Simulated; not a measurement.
# GaF3: a spread of methods and bases

How do the results and run time of GaF3 respond when the settings are drawn wide?

Method: the settings change from run to run; program: unnamed code, Gaussian basis.

## (1) The relaxed structure

The structure was relaxed beforehand with PBE-D4 in a triple-zeta def2 set.

4 atoms, charge 0, spin multiplicity 1.

Atoms are counted from 1 here; the program's logs count them from 0.

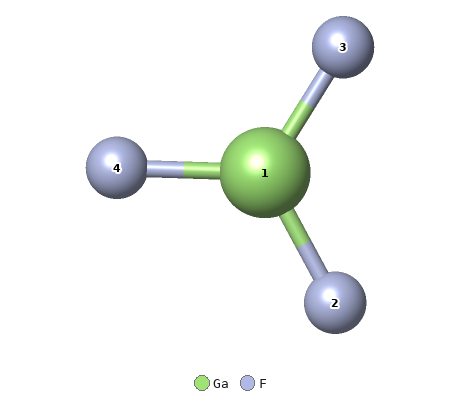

The geometry (gallium green, fluorine light blue); atoms are numbered from 1 in the order of the file.

## (2) rPW86-PBE/6-31G*

This run has charge -1, multiplicity 2, density fitting with def2-universal-jkfit, D3(BJ) with three-body dispersion.

The input, in.yaml:

```yaml
crystal:
  periodic: [false, false, false]
  atoms:
    - {symbol: Ga, position_ang: [-0.000268, -0.000393, -0.000016]}
    - {symbol: F, position_ang: [1.745571, -0.027163, 0.013219]}
    - {symbol: F, position_ang: [-0.848109, 1.525940, -0.017371]}
    - {symbol: F, position_ang: [-0.897193, -1.498384, 0.004168]}
basis:
  gaussian: {orbitals: "6-31G*", fitting: {mean_field: def2-universal-jkfit}}
total_charge: -1
magnetization: {spin_polarized: true, initial_magnetization: 1}
hamiltonian: {xc: {name: rPW86-PBE}, dispersion: d3bjatm}
output: {forces: true}
```

Started as:

```
$ dft run in.yaml --threads 4 --pin off --events-out ev --progress --plain --max-ram 3916MiB
```

Log:

```text
Functional definition: rPW86-PBE
  name "rPW86-PBE"
  cite "Murray, Lee & Langreth, J. Chem. Theory Comput. 5, 2754 (2009) doi:10.1021/ct900365q"
  cite "Perdew, Burke & Ernzerhof, Phys. Rev. Lett. 77, 3865 (1996) doi:10.1103/PhysRevLett.77.3865"
  parent pbe
  exchange = rpw86_x
  correlation = pbe_c
497 factors; integrals over basis functions are off by at most 3.9e-2 eV
mean field evaluation 1: about -60558.0910 eV, gradient 1.7e1 eV
mean field evaluation 2: about -60557.2954 eV, gradient 2.9e1 eV
mean field evaluation 4: about -60558.6770 eV, gradient 1.1e0 eV
mean field evaluation 8: about -60558.6802 eV, gradient 1.7e-2 eV
mean field -60558.68016232 eV, -2225.4904478175 hartree, gradient 3.8e-5 eV, S^2 0.750988; 0 other end points of the search recorded, 0 dependent functions left out
the calculation of the forces begins
reference -60558.68026960 eV, -2225.4904517599 hartree; 30, 29 occupied and 50, 51 virtual orbitals, 497 factors
Total energy: -60558.71654693 eV, -2225.4917849274 hartree
Atom 0 at    -0.000268    -0.000393    -0.000016 Å, force     0.001184     0.001716    -0.000354 eV/Å
Atom 1 at     1.745571    -0.027163     0.013219 Å, force     2.392752    -0.037122     0.018228 eV/Å
Atom 2 at    -0.848109     1.525940    -0.017371 Å, force    -1.162551     2.091826    -0.023703 eV/Å
Atom 3 at    -0.897193    -1.498384     0.004168 Å, force    -1.231385    -2.056420     0.005829 eV/Å
Dipole moment:     0.000016     0.000021     0.000044 e Å
```

Wall time 2.3 s (4 threads of Arm Neoverse V1, shared host).

Largest force 2.397 eV/Å, ⟨S²⟩ 0.751.

## (3) r2SCAN50/6-31G

Set apart from the defaults: charge +1, multiplicity 2, density fitting with def2-universal-jkfit, a grid of angular degree 47, D3(BJ) dispersion.

in.yaml, as its differences from that of step 2:

```diff
@@ -8,6 +8,6 @@
 basis:
-  gaussian: {orbitals: "6-31G*", fitting: {mean_field: def2-universal-jkfit}}
-total_charge: -1
+  gaussian: {orbitals: 6-31G, fitting: {mean_field: def2-universal-jkfit}, final_grid: {core_spheres: 20, valence_spheres: 16, degree: 47}}
+total_charge: 1
 magnetization: {spin_polarized: true, initial_magnetization: 1}
-hamiltonian: {xc: {name: rPW86-PBE}, dispersion: d3bjatm}
+hamiltonian: {xc: {name: r2SCAN50}, dispersion: d3bj}
 output: {forces: true}
```

The command is unchanged.

Log, cut to the lines that bear on the results:

```text
Warning: the engine holds no damping parameters fitted to this dispersion correction and functional, so the run takes those fitted to r2scan50 beside the three-body term, which d3bj leaves out (hamiltonian.dispersion, under Limitations)
Functional definition: r2SCAN50
  name "r2SCAN50"
  cite "Bursch, Neugebauer, Ehlert & Grimme, J. Chem. Phys. 156, 134105 (2022) doi:10.1063/5.0086040"
  cite "Furness, Kaplan, Ning, Perdew & Sun, J. Phys. Chem. Lett. 11, 8208 (2020) doi:10.1021/acs.jpclett.0c02405"
  cite "Furness, Kaplan, Ning, Perdew & Sun, J. Phys. Chem. Lett. 11, 9248 (2020) doi:10.1021/acs.jpclett.0c03077"
  parent r2scan
[...]
497 factors; integrals over basis functions are off by at most 2.6e-3 eV
[...]
mean field -60499.11354033 eV, -2223.3014148353 hartree, gradient 8.4e-7 eV, S^2 0.757961; 6 other end points of the search recorded, 0 dependent functions left out
[...]
reference -60499.11355833 eV, -2223.3014154967 hartree; 29, 28 occupied and 27, 28 virtual orbitals, 497 factors
Total energy: -60499.12642057 eV, -2223.3018881750 hartree
Atom 0 at    -0.000268    -0.000393    -0.000016 Å, force    -6.802399     0.095523    -0.051390 eV/Å
Atom 1 at     1.745571    -0.027163     0.013219 Å, force     4.469231    -0.066190     0.033856 eV/Å
Atom 2 at    -0.848109     1.525940    -0.017371 Å, force     1.152405    -0.819271     0.014489 eV/Å
Atom 3 at    -0.897193    -1.498384     0.004168 Å, force     1.180763     0.789938     0.003045 eV/Å
Dipole moment:     0.970520    -0.014602     0.007314 e Å
```

Run time: 10 s. Hardware: 4 threads of Arm Neoverse V1, shared host.

Largest force 6.803 eV/Å, ⟨S²⟩ 0.758.

## (4) wB97M-V/ANO-RCC-VTZP

Options: charge -1, multiplicity 2, atoms shaken by 0.15 Å, density fitting with def2-universal-jkfit.

The input, in.yaml:

```yaml
crystal:
  periodic: [false, false, false]
  atoms:
    - {symbol: Ga, position_ang: [-0.022157, 0.174512, -0.146722]}
    - {symbol: F, position_ang: [1.758187, -0.289405, 0.123588]}
    - {symbol: F, position_ang: [-0.718095, 1.507176, 0.155879]}
    - {symbol: F, position_ang: [-0.967229, -1.434782, 0.007691]}
basis:
  gaussian: {orbitals: ANO-RCC-VTZP, fitting: {mean_field: def2-universal-jkfit}}
total_charge: -1
magnetization: {spin_polarized: true, initial_magnetization: 1}
hamiltonian: {xc: {name: wB97M-V}}
output: {forces: true}
```

Same command.

Log, cut to the lines that bear on the results:

```text
Functional definition: wB97M-V
  name "wB97M-V"
  cite "Mardirossian & Head-Gordon, J. Chem. Phys. 144, 214110 (2016) doi:10.1063/1.4952647"
  cite "Becke, J. Chem. Phys. 107, 8554 (1997) doi:10.1063/1.475007"
  cite "Vydrov & Van Voorhis, J. Chem. Phys. 133, 244103 (2010) doi:10.1063/1.3521275"
  # Of w^i u^j: cxij and so on, Table III.
[...]
  gx(w, u) = 1 - cx + cx01*u + cx10*w
  gss(w, u) = css00 + css04*u^4 + css10*w + css20*w^2 + css43*w^4*u^3
  gos(w, u) = cos00 + cos10*w + (cos20 + cos21*u)*w^2 + (cos60 + cos61*u)*w^6
[...]
      + integral(e_c_pw_mod_opposite_spin*gos(b97_w_opposite, b97_u_opposite)) + vv10(b, c)
497 factors; integrals over basis functions are off by at most 4.0e-1 eV
497 factors; integrals over basis functions are off by at most 2.2e-5 eV
[...]
mean field -61054.24161155 eV, -2243.7019951732 hartree, gradient 2.7e-5 eV, S^2 0.751785; 0 other end points of the search recorded, 0 dependent functions left out
[...]
reference -61054.24167012 eV, -2243.7019973257 hartree; 30, 29 occupied and 103, 104 virtual orbitals, 497 factors
Total energy: -61054.24167012 eV, -2243.7019973257 hartree
Relativity: scalar
Atom 0 at    -0.022157     0.174512    -0.146722 Å, force     5.309419   -10.562156    -4.534237 eV/Å
Atom 1 at     1.758187    -0.289405     0.123588 Å, force    -0.051773     0.237751     0.686119 eV/Å
Atom 2 at    -0.718095     1.507176     0.155879 Å, force    -5.214165     9.951638     3.278177 eV/Å
Atom 3 at    -0.967229    -1.434782     0.007691 Å, force    -0.043481     0.372767     0.569941 eV/Å
Dipole moment:    -0.170064     0.432610     0.207976 e Å
```

It took 14 s on 4 threads of Arm Neoverse V1, shared host; peak memory 0.56 GiB.

Largest force 12.661 eV/Å, ⟨S²⟩ 0.752.

## (5) PBEsol/def2-mTZVPP

This run has coordinates scaled by 0.96, the search for lower states set to full.

The input, in.yaml:

```yaml
crystal:
  periodic: [false, false, false]
  atoms:
    - {symbol: Ga, position_ang: [-0.000258, -0.000378, -0.000015]}
    - {symbol: F, position_ang: [1.675748, -0.026076, 0.012690]}
    - {symbol: F, position_ang: [-0.814185, 1.464902, -0.016676]}
    - {symbol: F, position_ang: [-0.861305, -1.438449, 0.004001]}
basis:
  gaussian: {orbitals: def2-mTZVPP}
hamiltonian: {xc: {name: PBEsol}}
scf: {lower_state_search: full}
output: {forces: true}
```

The command is unchanged.

Log, cut to the lines that bear on the results:

```text
Functional definition: PBEsol
  name "PBEsol"
  cite "Perdew et al., Phys. Rev. Lett. 100, 136406 (2008) doi:10.1103/PhysRevLett.100.136406"
  cite "Perdew, Burke & Ernzerhof, Phys. Rev. Lett. 77, 3865 (1996) doi:10.1103/PhysRevLett.77.3865"
  parent pbesol
[...]
831 factors; their error is unknown
[...]
mean field -60456.75666971 eV, -2221.7448285504 hartree, gradient 2.1e-5 eV, S^2 0.000000; 0 other end points of the search recorded, 0 dependent functions left out
[...]
reference -60456.75670311 eV, -2221.7448297779 hartree; 29, 29 occupied and 79, 79 virtual orbitals, 831 factors
Total energy: -60456.75670311 eV, -2221.7448297779 hartree
Atom 0 at    -0.000258    -0.000378    -0.000015 Å, force     0.001649     0.002447     0.000021 eV/Å
Atom 1 at     1.675748    -0.026076     0.012690 Å, force     2.096559    -0.033840     0.015870 eV/Å
Atom 2 at    -0.814185     1.464902    -0.016676 Å, force    -1.019816     1.832725    -0.020887 eV/Å
Atom 3 at    -0.861305    -1.438449     0.004001 Å, force    -1.078393    -1.801333     0.004997 eV/Å
Dipole moment:    -0.000530    -0.000776    -0.000024 e Å
```

Wall time 1.4 s (4 threads of Arm Neoverse V1, shared host).

Largest force 2.099 eV/Å, dipole 0.00 D.

## (6) All runs side by side

```csv
level,charge,multiplicity,geometry,functions,energy (eV),time
rPW86-PBE/6-31G*,-1,2,relaxed,80,-60558.717,2.3 s
r2SCAN50/6-31G,1,2,relaxed,56,-60499.126,10 s
wB97M-V/ANO-RCC-VTZP,-1,2,shaken,133,-61054.242,14 s
PBEsol/def2-mTZVPP,0,1,scaled,108,-60456.757,1.4 s
```

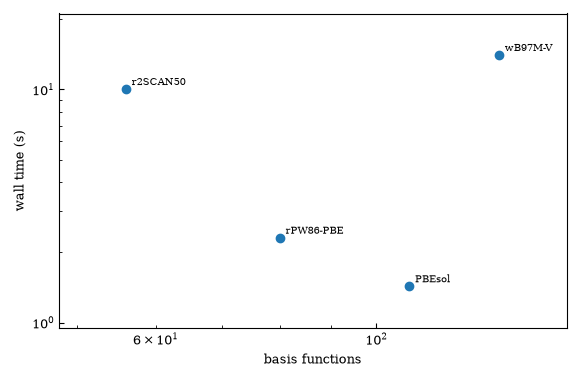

Wall time against the number of basis functions (shared host).

## (7) Outcome

| quantity | value |
| --- | --- |
| runs | 4 |
| quickest | PBEsol/def2-mTZVPP, 1.4 s |
| slowest | wB97M-V/ANO-RCC-VTZP, 14 s |

The runs differ in state or geometry as well as level, so their energies can't be set against each other. Run time spans a factor of 10, from PBEsol/def2-mTZVPP to wB97M-V/ANO-RCC-VTZP. The jobs differ in tasks and options as well as level.
